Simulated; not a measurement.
# The vacancy V_F in KPF6 (R-3) at charge +1

Wanted: the geometry of V_F at charge +1 in KPF6 (R-3), and the states that it brings. We take a cell of 64 host atoms with 1 F taken out.

Program: an electronic-structure code. Level of theory: plane-wave PAW DFT, PBEsol; relaxation and single points of a defect supercell at fixed charge in a uniform background. Results are calculated unless marked as measured.

## (1) Set-up

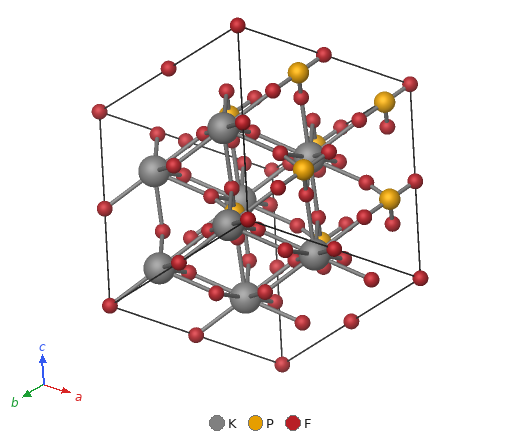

The starting structure, seen from a free direction (potassium grey, phosphorus orange, fluorine red). Bonds to atoms that aren't drawn are left out. Some periodic images of atoms are drawn too.

The cell holds 63 atoms: 8 K, 8 P and 47 F. Cell: a = 9.665 Å, b = 9.665 Å, c = 9.665 Å, α = 98.2°, β = 98.2°, γ = 98.2°. It derives from KPF6 (space group R-3). Nearest the centre at fractional (0.624, 0.463, 0.613): P57 at 1.63 Å, F32 at 2.29 Å, F51 at 2.29 Å, F14 at 2.31 Å, F37 at 2.31 Å, K41 at 2.91 Å, K56 at 2.91 Å, F44 at 2.94 Å. The cell carries charge +1.

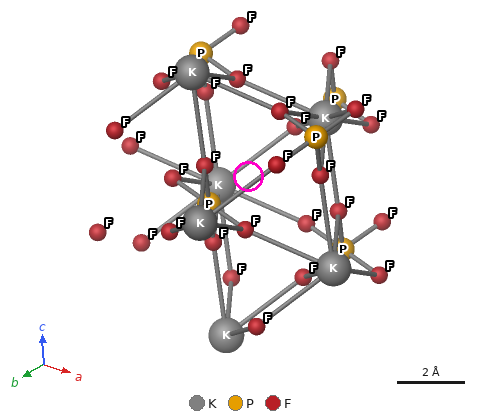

The atoms within 5 Å of the centre. A ring marks the centre wherever it is empty. Bonds to atoms that aren't drawn are left out.

As a file:

```xyz
63
Lattice="7.3059 4.2181 4.7174 -7.3059 4.2181 4.7174 0.0000 -8.4361 4.7174" Properties=species:S:1:pos:R:3 pbc="T T T"
K     0.0000    0.0000    3.5380
P     0.0000    0.0000    0.0000
F    -2.4695    1.5192    3.3042
F    -0.0809   -2.8983    3.3042
F    -2.5505   -1.3791    3.7719
F     0.0809    2.8983    3.7719
F     2.4695   -1.5192    3.7719
F     2.5505    1.3791    3.3042
K     0.0000   -4.2181    5.8967
P     0.0000   -4.2181    2.3587
F    -2.4695   -2.6988    5.6629
F    -0.0809   -7.1163    5.6629
F    -2.5505   -5.5971    6.1306
F     0.0809   -1.3198    6.1306
F     2.4695   -5.7373    6.1306
F     2.5505   -2.8390    5.6629
K    -3.6529    2.1090    5.8967
P    -3.6529    2.1090    2.3587
F    -6.1225    3.6283    5.6629
F    -3.7339   -0.7893    5.6629
F    -6.2034    0.7300    6.1306
F    -3.5720    5.0073    6.1306
F    -1.1834    0.5898    6.1306
F    -1.1025    3.4881    5.6629
K    -3.6529   -2.1090    8.2554
P    -3.6529   -2.1090    4.7174
F    -6.1225   -0.5898    8.0216
F    -3.7339   -5.0073    8.0216
F    -6.2034   -3.4881    8.4893
F    -3.5720    0.7893    8.4893
F    -1.1834   -3.6283    8.4893
F    -1.1025   -0.7300    8.0216
K     3.6529    2.1090    5.8967
P     3.6529    2.1090    2.3587
F     1.1834    3.6283    5.6629
F     3.5720   -0.7893    5.6629
F     1.1025    0.7300    6.1306
F     3.7339    5.0073    6.1306
F     6.1225    0.5898    6.1306
F     6.2034    3.4881    5.6629
K     3.6529   -2.1090    8.2554
P     3.6529   -2.1090    4.7174
F     3.5720   -5.0073    8.0216
F     1.1025   -3.4881    8.4893
F     3.7339    0.7893    8.4893
F     6.1225   -3.6283    8.4893
F     6.2034   -0.7300    8.0216
K     0.0000    4.2181    8.2554
P     0.0000    4.2181    4.7174
F    -2.4695    5.7373    8.0216
F    -0.0809    1.3198    8.0216
F    -2.5505    2.8390    8.4893
F     0.0809    7.1163    8.4893
F     2.4695    2.6988    8.4893
F     2.5505    5.5971    8.0216
K     0.0000    0.0000   10.6141
P     0.0000    0.0000    7.0761
F    -2.4695    1.5192   10.3803
F    -0.0809   -2.8983   10.3803
F    -2.5505   -1.3791   10.8480
F     0.0809    2.8983   10.8480
F     2.4695   -1.5192   10.8480
F     2.5505    1.3791   10.3803
```

Known beforehand: the electronic dielectric constant, (1.88, 1.88, 1.92), and the static one, (7.64, 7.64, 5.17), computed on the host (DFPT, PBEsol).

The cell's shortest repeat is 9.7 Å.

## (2) Relaxing the atoms, PBEsol

The atoms start from small random displacements. Forces are taken at one point at (¼, ¼, ¼). The cell holds 1 electron fewer than the neutral one, with a uniform background that keeps it neutral on the whole.

File qp1.relax/input.yaml:

```yaml
crystal:
  lattice:
    - [3.65294278, 2.1090275, 2.35869553]
    - [-3.65294278, 2.1090275, 2.35869553]
    - [0.0, -4.218055, 2.35869553]
  atoms:
    - { symbol: K, position: [0.5, 0.5, 0.5] }
    - { symbol: P, position: [0.0, 0.0, 0.0] }
    - { symbol: F, position: [0.24899503, 0.92503078, 0.22683984] }
    - { symbol: F, position: [0.22683984, 0.24899503, 0.92503078] }
    - { symbol: F, position: [0.07496922, 0.77316016, 0.75100497] }
    - { symbol: F, position: [0.77316016, 0.75100497, 0.07496922] }
    - { symbol: F, position: [0.75100497, 0.07496922, 0.77316016] }
    - { symbol: F, position: [0.92503078, 0.22683984, 0.24899503] }
  supercell: [2, 2, 2]
  defects: [{ vacancy: 42 }]
total_charge: 1
basis:
  ecutwfc: 420
  xc_grid: 2
hamiltonian:
  xc: pbesol
kpoints:
  mp_grid: { grid: [1, 1, 1], shift: [0.25, 0.25, 0.25] }
scf:
  occupations: { method: fixed }
  max_iter: 80
output:
  forces: true
  charged_corrections: { epsilon: [1.88, 1.88, 1.92], static_epsilon: [7.64, 7.64, 5.17] }
relax:
  f_tol: 0.02
  max_steps: 80
  random_displacement: { seed: 2104 }
checkpoint:
  write: "../qp1.relax.run"
  compress: false
  write_wavefunctions: true
  write_every: 100000
```

On the command line:

```console
$ dft run input.yaml --threads 4 --pin off --max-ram 6594MiB --backend cpu --events-out ev --progress --plain --runs-dir out
```

Numbers of over 12 decimals in the logs are rounded to 6 here.

The program printed:

```text
[... repeated set-up lines and file paths are left out, and long positions are rounded to six places ...]
Engine: dft, aarch64-unknown-linux-gnu
Pseudopotentials: kind: paw
Pseudopotential: K, paw, valence charge 9, recommended cutoff 420 eV (normal), K.paw
Pseudopotential: P, paw, valence charge 5, recommended cutoff 420 eV (normal), P.paw
Pseudopotential: F, paw, valence charge 7, recommended cutoff 420 eV (normal), F.paw
Functional definition: PBEsol
  exchange = pbesol_x
  correlation = pbesol_c
Crystal: 63 atoms, lattice volume = 872.244 Å³
Basis set: ecut = 420 eV, 17013 PW (Γ), exchange–correlation on 144×144×144 points (8 copies of the dense FFT grid, shifted against one another)
Bands: 283, of which v1, the nominal top of the filled ones, is band 220 counted from 1 (219 counted from 0)
Symmetry: 1 space group operations
k-points: 1
Non-local potential: K, projectors of the file, l = 0: 3, l = 1: 2, l = 2: 2
Non-local potential: P, projectors of the file, l = 0: 2, l = 1: 2, l = 2: 2
Non-local potential: F, projectors of the file, l = 0: 2, l = 1: 2, l = 2: 1
PAW form: soft (Blöchl's): semilocal exchange-correlation on the pseudo side does not see the compensation charge
PAW frozen core: K, regenerated for the run's functional, and the local potential with it (the file was generated under x = pbe(κ = 0.804, μ = 0.219515), c = pbe(β = 0.066725))
PAW frozen core: P, regenerated for the run's functional, and the local potential with it (the file was generated under x = pbe(κ = 0.804, μ = 0.219515), c = pbe(β = 0.066725))
PAW frozen core: F, regenerated for the run's functional, and the local potential with it (the file was generated under x = pbe(κ = 0.804, μ = 0.219515), c = pbe(β = 0.066725))
PAW one-centre angular grid: K, 110 points (default); XC on 64 Gauss nodes
PAW one-centre angular grid: P, 110 points (default); XC on 64 Gauss nodes
PAW one-centre angular grid: F, 110 points (default); XC on 64 Gauss nodes
Initial density: superposition of atomic densities (neutral atoms scaled as one to the charged cell's electrons: chi_scale 0, normalization atom), corrected by the library's trained network
Initial wavefunctions: pseudopotential atomic-orbital guess
Functional: x = pbesol(κ = 0.804, μ = 0.123457), c = pbesol(β = 0.046)
SCF iter   1: F=—  HF=-55716.110431 eV  |F-HF|=—  |Δ(HF+E_count)|=         —  Δρ=9.53e-3  dr2=1.22e0  ethr=1.77e-3  ⟨swp⟩=6.0  Hψ=1048  notcnv=0  defer=61
preconditioner: auto → Resta (q_TF=auto, 2.434 Å⁻¹)  ε∞=2.8  [insulator: Δε(μ)=3.514 eV  Ē_g=19.900 eV  n_scr=212 (ndim 8)  ℏωp=26.4 eV  f_vac=0.186  ε∞_Penn≈2.8]
SCF iter   2: F=—  HF=-55715.730723 eV  |F-HF|=—  |Δ(HF+E_count)|=   3.80e-1  Δρ=3.84e-3  dr2=3.46e-1  ethr=2.77e-4  ⟨swp⟩=3.0  Hψ=506  notcnv=0  defer=61
SCF iter   3: F=—  HF=-55715.593327 eV  |F-HF|=—  |Δ(HF+E_count)|=   1.37e-1  Δρ=2.68e-3  dr2=7.78e-2  ethr=7.87e-5  ⟨swp⟩=4.0  Hψ=511  notcnv=0  defer=61
SCF iter   4: F=—  HF=-55715.565079 eV  |F-HF|=—  |Δ(HF+E_count)|=   2.82e-2  Δρ=9.01e-4  dr2=1.03e-2  ethr=1.77e-5  ⟨swp⟩=4.0  Hψ=524  notcnv=0  defer=61
SCF iter   5: F=—  HF=-55715.563528 eV  |F-HF|=—  |Δ(HF+E_count)|=   1.55e-3  Δρ=6.11e-4  dr2=2.00e-3  ethr=2.35e-6  ⟨swp⟩=3.0  Hψ=512  notcnv=0  defer=61
SCF iter   6: F=—  HF=-55715.565064 eV  |F-HF|=—  |Δ(HF+E_count)|=   1.54e-3  Δρ=1.71e-4  dr2=1.67e-4  ethr=4.55e-7  ⟨swp⟩=2.0  Hψ=505  notcnv=0  defer=61
SCF iter   7: F=—  HF=-55715.565156 eV  |F-HF|=—  |Δ(HF+E_count)|=   9.20e-5  Δρ=5.83e-5  dr2=2.03e-5  ethr=3.80e-8  ⟨swp⟩=3.0  Hψ=459  notcnv=0  defer=61
SCF iter   8: F=-55715.565167 eV  HF=-55715.565166 eV  |F-HF|=1.01e-6  |Δ(HF+E_count)|=   1.02e-5  Δρ=2.68e-5  dr2=4.39e-6  ethr=2.27e-9  ⟨swp⟩=5.0  Hψ=913  notcnv=0
SCF 1 converged in 8 iterations: F = -55715.565167 eV  dr2 = 4.39e-6
  greatest PAW one-centre occupation: 0.986 electrons in one spin orbital (limit 2), on the K atom at site 8 (counted from 0), in its partial waves of l = 0
relax step   1: F+E_penalty+E_count = -55715.56516711 eV  Δ(F+E_penalty+E_count) = +0.000e0 eV  max|allowed force component| = 6.149e0 eV/Å  Δτ_max = 0.0000 Å  (8 SCF iters, dr2 threshold 1.00e-5 eV, accepted)
[... the SCF cycles and remarks between the steps are left out from here to the last step ...]
relax step   2: F+E_penalty+E_count = -55717.85264580 eV  Δ(F+E_penalty+E_count) = -2.287e0 eV  max|allowed force component| = 4.171e0 eV/Å  Δτ_max = 0.1950 Å  (7 SCF iters, dr2 threshold 1.00e-4 eV, accepted)
relax step   3: F+E_penalty+E_count = -55719.45688122 eV  Δ(F+E_penalty+E_count) = -1.604e0 eV  max|allowed force component| = 7.744e-1 eV/Å  Δτ_max = 0.1288 Å  (7 SCF iters, dr2 threshold 1.00e-4 eV, accepted)
relax step   4: F+E_penalty+E_count = -55719.57250934 eV  Δ(F+E_penalty+E_count) = -1.156e-1 eV  max|allowed force component| = 6.495e-1 eV/Å  Δτ_max = 0.0871 Å  (6 SCF iters, dr2 threshold 3.75e-5 eV, accepted)
relax step   5: F+E_penalty+E_count = -55719.62730145 eV  Δ(F+E_penalty+E_count) = -5.479e-2 eV  max|allowed force component| = 1.675e-1 eV/Å  Δτ_max = 0.2000 Å  (7 SCF iters, dr2 threshold 2.64e-5 eV, accepted)
relax step   6: F+E_penalty+E_count = -55719.66661827 eV  Δ(F+E_penalty+E_count) = -3.932e-2 eV  max|allowed force component| = 2.466e-1 eV/Å  Δτ_max = 0.2000 Å  (7 SCF iters, dr2 threshold 1.87e-6 eV, accepted)
relax step   7: F+E_penalty+E_count = -55719.69139399 eV  Δ(F+E_penalty+E_count) = -2.478e-2 eV  max|allowed force component| = 5.528e-1 eV/Å  Δτ_max = 0.1949 Å  (7 SCF iters, dr2 threshold 4.04e-6 eV, accepted)
relax step   8: F+E_penalty+E_count = -55719.74201953 eV  Δ(F+E_penalty+E_count) = -5.063e-2 eV  max|allowed force component| = 3.064e-2 eV/Å  Δτ_max = 0.1839 Å  (5 SCF iters, dr2 threshold 1.00e-4 eV, accepted)
relax step   9: F+E_penalty+E_count = -55719.74202969 eV  Δ(F+E_penalty+E_count) = -1.016e-5 eV  max|allowed force component| = 3.234e-2 eV/Å  Δτ_max = 0.0000 Å  (5 SCF iters, accepted)
relax step  10: F+E_penalty+E_count = -55719.74593685 eV  Δ(F+E_penalty+E_count) = -3.907e-3 eV  max|allowed force component| = 3.541e-2 eV/Å  Δτ_max = 0.0673 Å  (8 SCF iters, accepted)
relax step  11: F+E_penalty+E_count = -55719.74706909 eV  Δ(F+E_penalty+E_count) = -1.132e-3 eV  max|allowed force component| = 2.601e-2 eV/Å  Δτ_max = 0.0447 Å  (6 SCF iters, dr2 threshold 1.25e-6 eV, accepted)
relax step  12: F+E_penalty+E_count = -55719.74760957 eV  Δ(F+E_penalty+E_count) = -5.405e-4 eV  max|allowed force component| = 2.104e-2 eV/Å  Δτ_max = 0.0392 Å  (7 SCF iters, accepted)
relax step  13: F+E_penalty+E_count = -55719.74787635 eV  Δ(F+E_penalty+E_count) = -2.668e-4 eV  max|allowed force component| = 1.117e-2 eV/Å  Δτ_max = 0.0231 Å  (6 SCF iters, accepted)
SCF iter   1: F=—  HF=-55719.746088 eV  |F-HF|=—  |Δ(HF+E_count)|=         —  Δρ=1.08e-3  dr2=1.70e-3  ethr=5.06e-6  ⟨swp⟩=7.0  Hψ=696  notcnv=0  defer=61
SCF iter   2: F=—  HF=-55719.746103 eV  |F-HF|=—  |Δ(HF+E_count)|=   1.48e-5  Δρ=5.47e-4  dr2=4.17e-4  ethr=3.86e-7  ⟨swp⟩=2.0  Hψ=307  notcnv=0  defer=61
SCF iter   3: F=—  HF=-55719.746157 eV  |F-HF|=—  |Δ(HF+E_count)|=   5.35e-5  Δρ=6.01e-5  dr2=1.74e-5  ethr=9.49e-8  ⟨swp⟩=2.0  Hψ=332  notcnv=0  defer=61
SCF iter   4: F=—  HF=-55719.748003 eV  |F-HF|=—  |Δ(HF+E_count)|=   1.85e-3  Δρ=2.33e-5  dr2=2.78e-6  ethr=3.95e-9  ⟨swp⟩=3.0  Hψ=463  notcnv=0  defer=61
SCF iter   5: F=—  HF=-55719.748002 eV  |F-HF|=—  |Δ(HF+E_count)|=   1.29e-7  Δρ=6.02e-6  dr2=2.37e-7  ethr=6.33e-10  ⟨swp⟩=2.0  Hψ=444  notcnv=0  defer=61
SCF iter   6: F=-55719.748003 eV  HF=-55719.748003 eV  |F-HF|=2.14e-8  |Δ(HF+E_count)|=   2.11e-7  Δρ=3.10e-6  dr2=5.53e-8  ethr=2.27e-11  ⟨swp⟩=5.0  Hψ=924  notcnv=0
SCF 14 converged in 6 iterations: F = -55719.748003 eV  dr2 = 5.53e-8
relax step  14: F+E_penalty+E_count = -55719.74800261 eV  Δ(F+E_penalty+E_count) = -1.263e-4 eV  max|allowed force component| = 1.140e-2 eV/Å  Δτ_max = 0.0226 Å  (6 SCF iters, accepted)
NSCF: frozen V_eff on 1 k-points
the band table was solved once a step of the walk had ended and its energy, with any forces and stress, was formed, with the checks that follow a solve (1300 applications of the Hamiltonian). They found nothing against the state; [...]
SCF converged after 6 iterations
Free energy (F): -55719.748003 eV
Harris-Foulkes:  -55719.748003 eV  (|F-HF|=2.14e-8)
Internal energy: -55719.748003 eV  (E = F + TS)
E sigma→0 (E₀):  -55719.748003 eV
Fermi energy:    0.480012 eV
--- Per-component energies (eV) ---
  E_band       = -3487.749377
  E_kinetic    = 12396.990804
  E_local      = -38118.134195  (includes V_loc(G=0)·N_el)
  E_nonlocal   = 3795.173927
  E_hartree    = 14204.554221
  E_xc         = -5263.057850
  E_vxc        = -6576.797674  (∫ρ·V_xc dr)
  E_paw        = -19630.640130  (= ΣΔE_a)
  E_vpaw       = -3394.184024  (= ΣTr[D̂ρ^β])
  E_aug_tail   = 0.096797  (compensation charges beyond the density's cutoff)
  E_ewald      = -23107.958230
  E_core_change = 3.226654  (= ΣΔE_core)
  E_smearing   = -0.000000  (= −TS)
  E_closure    = -0.000000  (closes the sum)
  E_deformation_potential = 10.754480  (in the stress; not in F)
  Σ components = -55719.748003   (vs F -55719.748003, Δ=0.00e0)
--- Forces (eV/Å), atoms counted from 1 ---
  atom   1  K      0.00000368     0.00050334     0.00007017
  atom   2  P     -0.00199021    -0.00055204    -0.01139758
  [... 11 atoms left out ...]
  atom  14  F      0.00272587     0.00417428    -0.00011826
  [... 17 atoms left out ...]
  atom  32  F      0.00062112     0.00343122    -0.00239394
  [... 4 atoms left out ...]
  atom  37  F      0.00197818     0.00051952    -0.00209185
  [... 3 atoms left out ...]
  atom  41  K     -0.00038818     0.00040414     0.00069916
  [... 2 atoms left out ...]
  atom  44  F     -0.00284775     0.00007694    -0.00044192
  atom  45  F      0.00198537     0.00094529    -0.00166191
  [... 5 atoms left out ...]
  atom  51  F      0.00201873    -0.00491866    -0.00073098
  [... 4 atoms left out ...]
  atom  56  K      0.00044719     0.00075584     0.00024917
  atom  57  P     -0.00839802     0.00024504     0.00536612
  [... 4 atoms left out ...]
  atom  62  F     -0.00184460     0.00017818     0.00019935
  [... 1 atom left out ...]
  max |Σ_I F_I| component: 4.89e-5 eV/Å
--- Charged-cell corrections in eV (Makov–Payne, q = +1.000 e, ε = [7.640, 7.640, 5.170]) ---
  F (periodic)     = -55719.748003  (uncorrected; the corrections below are reported, never added to it)
  E_corr1          = +0.318792  (monopole, q²α_M/2ε̄L, of the cell on which ε is isotropic)
  F Makov-Payne    = -55719.429211  (F + E_corr1; no measured alignment; for a localised charge, not one spread in a band: unchecked)
  no potential alignment in this run, which stands beside a crystal: run the host's input off dft write-host-input, and read the two finished runs by dft place-levels (neither reads a slab, a wire or a sheet, whose cell leaves a vacuum)
--- Band table (eV) ---
  k-point 0: bands = ["-25.2187", "-25.1643", "-25.1215", "-24.9551", [... 275 left out ...] "13.4946", "13.5307", "13.5988", "13.6095"]
--- Relaxed structure (14 steps of the walk, 14 accepted, 0 SCFs on fresh bases) ---
  F+E_penalty+E_count = -55719.74800261 eV   max|allowed force component| = 1.140e-2 eV/Å
  atoms:
    - { symbol: K, position: [0.234677, 0.234344, 0.229152] }
    - { symbol: P, position: [-0.003153, -0.001894, -0.004821] }
    [... 11 atoms left out ...]
    - { symbol: F, position: [0.404957, 0.383074, 0.573467] }
    [... 17 atoms left out ...]
    - { symbol: F, position: [0.470747, 0.617602, 0.632284] }
    [... 4 atoms left out ...]
    - { symbol: F, position: [0.489175, 0.382772, 0.371204] }
    [... 3 atoms left out ...]
    - { symbol: K, position: [0.759625, 0.234935, 0.756901] }
    [... 2 atoms left out ...]
    - { symbol: F, position: [0.544023, 0.394071, 0.870707] }
    - { symbol: F, position: [0.889734, 0.377193, 0.533124] }
    [... 5 atoms left out ...]
    - { symbol: F, position: [0.641606, 0.542021, 0.527886] }
    [... 4 atoms left out ...]
    - { symbol: K, position: [0.755615, 0.761185, 0.762666] }
    - { symbol: P, position: [0.477560, 0.499797, 0.501522] }
    [... 4 atoms left out ...]
    - { symbol: F, position: [0.872297, 0.533758, 0.883318] }
    [... 1 atom left out ...]
```

It took 2 min on 4 threads of Arm Neoverse V2, shared host; peak memory 1.6 GiB.

Relaxation path:

```tsv
step	energy less that of the first step (eV)	largest force component (eV/Å)
1	0.0000	6.1488
2	-2.2875	4.1713
3	-3.8917	0.7744
4	-4.0073	0.6495
5	-4.0621	0.1675
6	-4.1015	0.2466
7	-4.1262	0.5528
8	-4.1769	0.0306
9	-4.1769	0.0323
10	-4.1808	0.0354
11	-4.1819	0.0260
12	-4.1824	0.0210
13	-4.1827	0.0112
14	-4.1828	0.0114
```

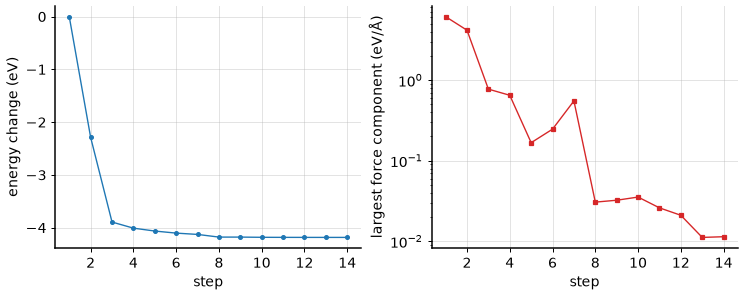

Energy and largest force along the relaxation.

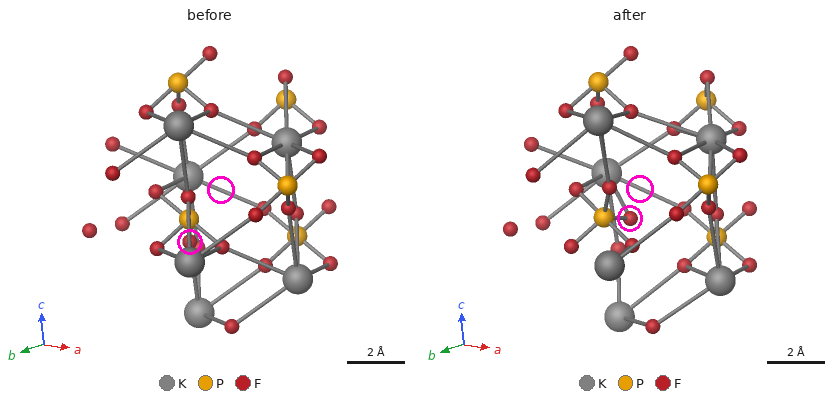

Before and after: the atoms that start within 5 Å of the centre. F51, which moves most, is ringed if it is among them. A ring with no atom in it marks the empty centre. Bonds to atoms that aren't drawn are left out.

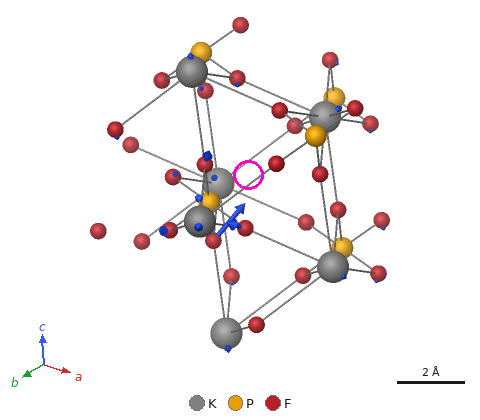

Displacements in the relaxation from the typed sites near the centre, exaggerated, the mean shift taken out; the longest in the cell stands for 1.12 Å. A ring marks the centre wherever it is empty. Bonds to atoms that aren't drawn are left out.

The atoms that moved most (Å, from the sites as typed, ahead of the random displacement, the mean shift of all atoms taken out):

```tsv
atom	dx	dy	dz	length
F51	0.801	-0.783	0.055	1.122
F37	-0.333	-0.187	-0.263	0.464
F14	0.071	-0.197	0.295	0.362
F23	-0.204	0.047	0.264	0.337
K1	-0.005	0.042	-0.242	0.245
P57	-0.170	-0.111	-0.097	0.225
K17	-0.178	0.126	-0.031	0.220
K48	-0.003	0.201	0.038	0.204
```

The largest force component ends at 0.0114 eV/Å, within the tolerance of 0.02 eV/Å. The energy fell by 4.18 eV, counted from the randomly displaced start.

Neighbours of the ideal centre at the end:

```tsv
atom	distance (Å)
F51	1.219
P57	1.771
F14	2.111
F32	2.264
F37	2.472
F44	2.846
F45	2.974
K56	3.044
```

[end of part 1 of 2]

[Logs are printed without paths, hosts, clocks, repeated set-up lines and the standing remarks that a program may print on its own settings, such as how far it seeks lower states.]

[Hosts, paths, dates, database ids (printed as entryN), source tags and the programs' standing remarks are cut or masked in the printed files.]

[A defect's name tells the site on which it was built; relaxed atoms can leave that site.]

[For some hosts the program warned that the k-mesh of the response run may be too coarse for force constants and the static dielectric constant; such warnings are not shown here.]
